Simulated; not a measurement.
**Single-point calculation of GaP**

- system: GaP (F-43m, 2 atoms in the cell)
- method: DFT, r2SCAN, plane waves, PAW, no spin polarisation

The structure derives from an entry of the Crystallography Open Database. Figures and captions count atoms from 1; the log counts them from 0 in places.

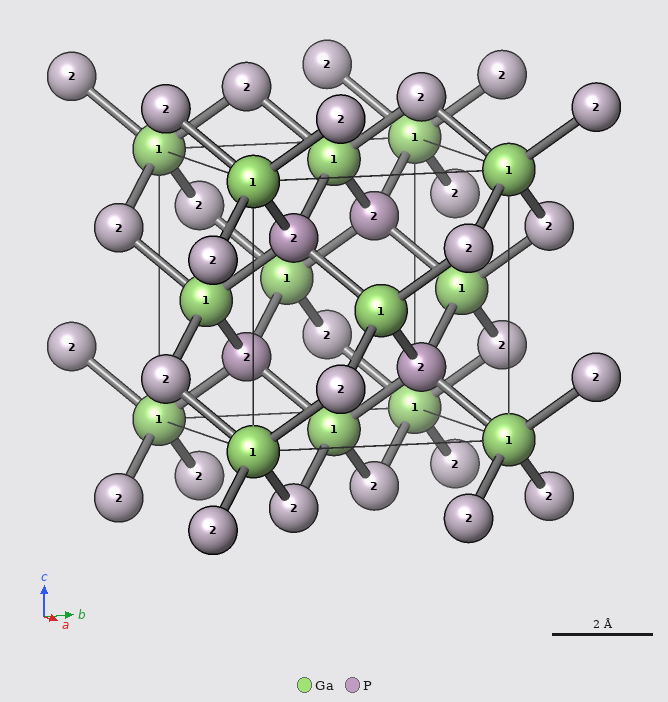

The structure (ball-and-stick view of the cell 4 times as large as that of the calculation, set on its symmetry axes, seen slightly off an axis; neighbours outside the cell are drawn fainter; atoms are numbered from 1 in the order of the input). An atom can appear more than once, as a periodic image. Near neighbours in the periodic cell (some may lie outside the picture): Ga has 4 P at 2.36 Å; P has 4 Ga at 2.36 Å.

Summary

```csv
quantity,value
outcome,converged
space group (tolerance 0.01 Å),F-43m (216)
electrons treated,18
free energy,−4550.4829 eV
Fermi energy,7.841 eV
gap on the k-point mesh,1.90 eV
pressure,0.00 GPa
largest force (length of the vector),under 0.001 eV/Å
hardware,"4 threads of Arm Neoverse V2, 24 GiB of memory available, shared host"
wall time,2.5 s (CPU time 8.9 s)
peak memory,0.44 GiB
```

Notes

Settings chosen away from the usual ones: scf.algorithm = "direct_min".

Input file
```yaml
crystal:
  lattice:
    - [0.0, 2.7256965861, 2.7256965861]
    - [2.7256965861, 0.0, 2.7256965861]
    - [2.7256965861, 2.7256965861, 0.0]
  atoms:
    - { symbol: Ga, position: [0.0, 0.0, 0.0] }
    - { symbol: P, position: [0.75, 0.75, 0.75] }
basis:
  ecutwfc: 500
  ecutrho_ratio: 4
kpoints:
  mp_grid: { grid: [8, 8, 8] }
hamiltonian:
  xc: r2scan
scf:
  occupations: { method: gaussian, width: 0.05 }
  algorithm: direct_min
output:
  forces: true
  stress: true
  write_density: true
  write_potential: true
  elf: true
  volumetric_format: npy
```

Run as:
```bash
dft run input.yaml --threads 4 --pin off --max-ram 7168MiB --backend cpu --events-out ev --progress --plain --runs-dir out
```

What the program printed
```
Engine: dft, aarch64-unknown-linux-gnu
Pseudopotentials: kind: paw
Pseudopotential: Ga, paw, valence charge 13, recommended cutoff 500 eV (meta_gga), Ga.paw
Pseudopotential: P, paw, valence charge 5, recommended cutoff 500 eV (meta_gga), P.paw
Functional definition: r2SCAN
  parameter k0 = 0.174
  parameter k1 = 0.065
  parameter a1 = 4.9479
  exchange = r2scan_x(k0 = k0, k1 = k1, a1 = a1)
  correlation = r2scan_c
Crystal: 2 atoms, lattice volume = 40.501 Å³
Basis set: ecut = 500 eV, 965 PW (Γ), exchange–correlation on 120×120×120 points (64 copies of the dense FFT grid, shifted against one another)
Bands: 13, of which v1, the nominal top of the filled ones, is band 9 counted from 1 (8 counted from 0)
Symmetry: 24 space group operations
Space group: F-43m (ITA 216), of the structure as read, at distance tolerance 3.4e-5 Å
k-points: 29 of 512 (time reversal used)
Non-local potential: Ga, projectors of the file, l = 0: 2, l = 1: 2, l = 2: 3, l = 3: 1
Non-local potential: P, projectors of the file, l = 0: 2, l = 1: 2, l = 2: 2
PAW form: soft (Blöchl's): semilocal exchange-correlation on the pseudo side does not see the compensation charge
PAW frozen core: Ga, regenerated for the run's functional (the file was generated under x = pbe(κ = 0.804, μ = 0.2195149727645171), c = pbe(β = 0.06672455060314922))
PAW frozen core: P, regenerated for the run's functional (the file was generated under x = pbe(κ = 0.804, μ = 0.2195149727645171), c = pbe(β = 0.06672455060314922))
PAW one-centre angular grid: Ga, 590 points (default); XC on 160 Gauss nodes
PAW one-centre angular grid: P, 302 points (default); XC on 160 Gauss nodes
Initial density: superposition of atomic densities (neutral atoms: chi_scale 0, normalization atom), corrected by the library's trained network
Initial wavefunctions: pseudopotential atomic-orbital guess
Functional: x = r2scan, c = r2scan; τ floored in thin density (d = 2e-4 eV/Å³)
SCF iter   1: F=—  HF=-4550.472552 eV  |F-HF|=—  |Δ(HF+E_count)|=         —  Δρ=7.98e-3  dr2=1.62e-2  dr2_τ=7.36e-3  ethr=1.77e-3  ⟨swp⟩=7.6  Hψ=1716  notcnv=0
preconditioner: auto → none  [insulator: Δε(μ)=1.829 eV  Ē_g=16.400 eV  σ=0.050 eV  W_gap=1.00  n_scr=14 (ndim 8)  ℏωp=24.8 eV  f_vac=0.013  D(μ)=0.00/eV (n_scr^D=0)  ε∞_Penn≈3.3]
SCF iter   2: F=—  HF=-4550.491444 eV  |F-HF|=—  |Δ(HF+E_count)|=   1.89e-2  Δρ=5.08e-3  dr2=6.44e-3  dr2_τ=7.36e-5  ethr=9.00e-5  ⟨swp⟩=4.2  Hψ=1320  notcnv=0  defer=1
iter 3 solved again at ethr=2.76e-6 eV; its pass at ethr=3.58e-5 eV (dr2=4.97e-4 eV) is discarded
SCF iter   3: F=—  HF=-4550.483065 eV  |F-HF|=—  |Δ(HF+E_count)|=   8.38e-3  Δρ=1.04e-3  dr2=4.86e-4  dr2_τ=2.51e-6  ethr=2.76e-6  ⟨swp⟩=2.0  Hψ=1547  notcnv=0
SCF iter   4: F=—  HF=-4550.482853 eV  |F-HF|=—  |Δ(HF+E_count)|=   2.12e-4  Δρ=8.96e-5  dr2=3.37e-6  dr2_τ=7.13e-8  ethr=2.70e-6  ⟨swp⟩=2.0  Hψ=638  notcnv=0
SCF iter   5: F=—  HF=-4550.482852 eV  |F-HF|=—  |Δ(HF+E_count)|=   1.44e-6  Δρ=1.59e-5  dr2=5.98e-8  dr2_τ=7.41e-10  ethr=1.87e-8  ⟨swp⟩=3.4  Hψ=864  notcnv=0
SCF iter   6: F=-4550.482852 eV  HF=-4550.482852 eV  |F-HF|=4.41e-9  |Δ(HF+E_count)|=   1.51e-8  Δρ=3.93e-6  dr2=3.65e-9  dr2_τ=2.54e-11  ethr=3.32e-10  ⟨swp⟩=3.7  Hψ=897  notcnv=0
SCF 1 converged in 6 iterations: F = -4550.482852 eV  dr2 = 3.65e-9
  Residual-converged pass: ⟨swp⟩=6.2  Hψ=1616  notcnv=0  max |occ|·‖R‖ = 9.8e-9 eV (tolerance 1.0e-8 eV)  dr2=3.42e-9  dr2_τ=2.69e-11  dr2_onsite=1.90e-9  max |Δocc| = 1.1e-161
  greatest PAW one-centre occupation: 0.993 electrons in one spin orbital (limit 2), on the Ga atom at site 0 (counted from 0), in its partial waves of l = 2
SCF converged after 6 iterations
Stability not checked: this state was not tested for a lower state beside it, because a direct minimisation reached the state, and no test of it is asked (direct_minimisation; see scf.lower_state_search)
Free energy (F): -4550.482852 eV
Harris-Foulkes:  -4550.482852 eV  (|F-HF|=4.41e-9)
Internal energy: -4550.482852 eV  (E = F + TS)
E sigma→0 (E₀):  -4550.482852 eV
Fermi energy:    7.840583 eV
--- Per-component energies (eV) ---
  E_band       = -67.720151
  E_kinetic    = 185.465833
  E_local      = -2203.028099  (includes V_loc(G=0)·N_el)
  E_nonlocal   = 460.450421
  E_hartree    = 1020.612335
  E_xc         = -120.981873
  E_vxc        = -124.822935  (∫ρ·V_xc dr)
  E_paw        = -2579.827639  (= ΣΔE_a)
  E_vpaw       = -433.021305  (= ΣTr[D̂ρ^β])
  E_aug_tail   = -0.000042  (compensation charges beyond the density's cutoff)
  E_vtau       = 6.015109  (kinetic-family band-sum trace: ∫τ·v_τ [+ j·A + Jᵃ·Aᵃ] dr)
  E_ewald      = -1312.429876
  E_core_change = -0.743912  (= ΣΔE_core)
  E_smearing   = -0.000000  (= −TS)
  E_closure    = 0.000000  (closes the sum)
  Σ components = -4550.482852   (vs F -4550.482852, Δ=0.00e0)
--- Forces (eV/Å), atoms counted from 1 ---
  atom   1  Ga    -0.00000000     0.00000000     0.00000000
  atom   2  P      0.00000000    -0.00000000     0.00000000
  max |Σ_I F_I| component: 1.30e-16 eV/Å
--- Stress (GPa, compression-positive) ---
       -0.000254       0.000000      -0.000000
       -0.000000      -0.000254       0.000000
        0.000000       0.000000      -0.000254
  P = ⅓ Tr σ = -0.0003 GPa (-0.003 kbar)
--- Band table (eV; the first three rows and the last of 29) ---
  k-point 0: bands = ["-8.0946", "-8.0946", "-8.0946", "-7.9823", "-7.9823", "-6.1285", "6.8935", "6.8935", "6.8935", "9.2544", "11.0666", "11.0666", "11.0666"]
  k-point 1: bands = ["-8.1110", "-8.0896", "-8.0896", "-7.9824", "-7.9824", "-5.9150", "5.2694", "6.6546", "6.6546", "9.7840", "11.4326", "11.4326", "11.7511"]
  k-point 2: bands = ["-8.1460", "-8.0787", "-8.0787", "-7.9810", "-7.9810", "-5.3130", "2.9275", "6.2020", "6.2020", "9.4367", "11.9623", "11.9623", "13.7804"]
  k-point 28: bands = ["-8.2072", "-8.0517", "-8.0298", "-7.9987", "-7.9729", "-2.9395", "0.1568", "3.1834", "3.3532", "11.9263", "12.1864", "13.4349", "13.4758"]
```

File rho_z.tsv
```
# z_ang	rho[e/angstrom^3]
# format = dft-planar-average/11
# lattice	0.000000000	2.725696586	2.725696586
# lattice	2.725696586	0.000000000	2.725696586
# lattice	2.725696586	2.725696586	0.000000000
# sites	2
# site	31	0.000000000	0.000000000	0.000000000
# site	15	4.088544879	4.088544879	4.088544879
0.000000	1.504522e0
0.128491	1.342176e0
0.256981	1.002472e0
0.385472	6.553731e-1
0.513962	4.066785e-1
0.642453	2.632230e-1
0.770943	1.877902e-1
0.899434	1.473934e-1
1.027925	1.250015e-1
1.156415	1.135111e-1
1.284906	1.097192e-1
1.413396	1.118946e-1
1.541887	1.190893e-1
1.670377	1.309647e-1
1.798868	1.471112e-1
1.927359	1.664804e-1
2.055849	1.872338e-1
2.184340	2.070871e-1
2.312830	2.246610e-1
2.441321	2.405671e-1
2.569811	2.573595e-1
2.698302	2.782671e-1
2.826793	3.054997e-1
2.955283	3.405065e-1
3.083774	3.873562e-1
3.212264	4.598884e-1
3.340755	5.884060e-1
3.469245	8.085210e-1
3.597736	1.113651e0
3.726227	1.400698e0
```

File v_z.tsv
```
# z_ang	v_es[eV]	v_tot[eV]
# format = dft-planar-average/11
# xc	r2scan
# density_cutoff_ev	2000
# datasets	Ga=:simpson_from_first_knot:soft:shift=0	P=:simpson_from_first_knot:soft:shift=0
# lattice	0.000000000	2.725696586	2.725696586
# lattice	2.725696586	0.000000000	2.725696586
# lattice	2.725696586	2.725696586	0.000000000
# sites	2
# site	31	0.000000000	0.000000000	0.000000000
# site	15	4.088544879	4.088544879	4.088544879
0.000000	1.409829e0	-1.045700e1
0.128491	2.219517e0	-9.169410e0
0.256981	2.913881e0	-7.962624e0
0.385472	3.601795e0	-6.694511e0
0.513962	4.337795e0	-5.287470e0
0.642453	5.151944e0	-3.755892e0
0.770943	6.060372e0	-2.184562e0
0.899434	7.035049e0	-7.157836e-1
1.027925	7.979640e0	5.216972e-1
1.156415	8.752227e0	1.395151e0
1.284906	9.254871e0	1.893575e0
1.413396	9.499258e0	2.117127e0
1.541887	9.516232e0	2.021523e0
1.670377	9.300820e0	1.585878e0
1.798868	8.823667e0	8.419850e-1
1.927359	8.000853e0	-3.534441e-1
2.055849	6.780877e0	-2.023371e0
2.184340	5.224808e0	-4.002035e0
2.312830	3.496082e0	-6.160403e0
2.441321	1.786405e0	-8.340953e0
2.569811	2.457335e-1	-1.036386e1
2.698302	-1.082479e0	-1.216176e1
2.826793	-2.194604e0	-1.372067e1
2.955283	-3.010431e0	-1.493671e1
3.083774	-3.412651e0	-1.560504e1
3.212264	-3.330573e0	-1.566038e1
3.340755	-2.779424e0	-1.522090e1
3.469245	-1.857782e0	-1.434605e1
3.597736	-7.302028e-1	-1.314388e1
3.726227	4.108724e-1	-1.181204e1
```

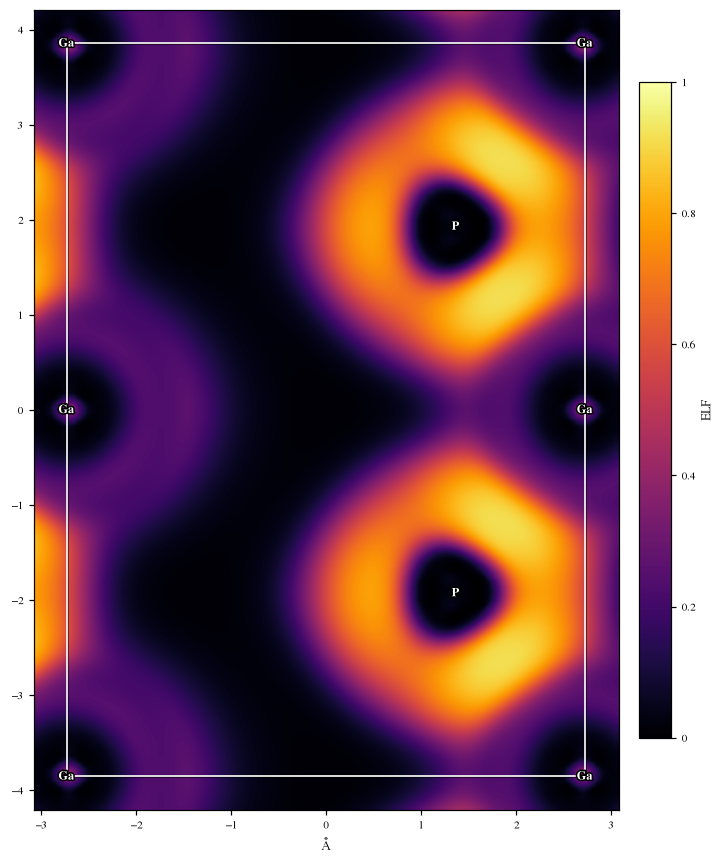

Electron localisation function on the (101) plane of the conventional cell. The section cuts through Ga and P sites. Ga–P (2.36 Å): the ELF is about 0.80 at the midpoint. The fields are those of the smooth PAW valence density.

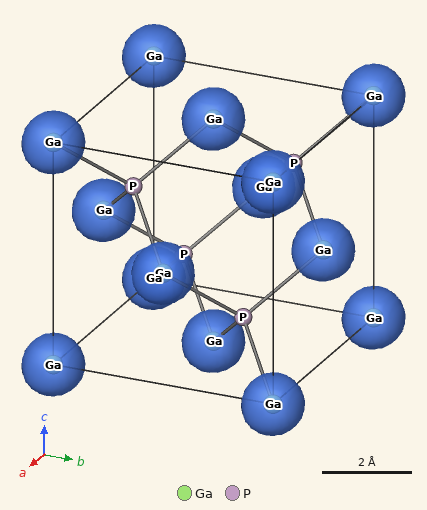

Isosurface of the valence pseudo-density at 1 e/Å³ (blue), seen at an oblique angle. Sticks mark near contacts. The outline is the cell set on symmetry axes. At this value the density breaks into separate islands; it holds about 50 % of the electrons treated as valence (semicore included). It is pinched off along the Ga–P (2.36 Å) contacts. On the grid the lowest density along these lines, outside the cores, is 0.54 e/Å³ (Ga–P, 2.36 Å).
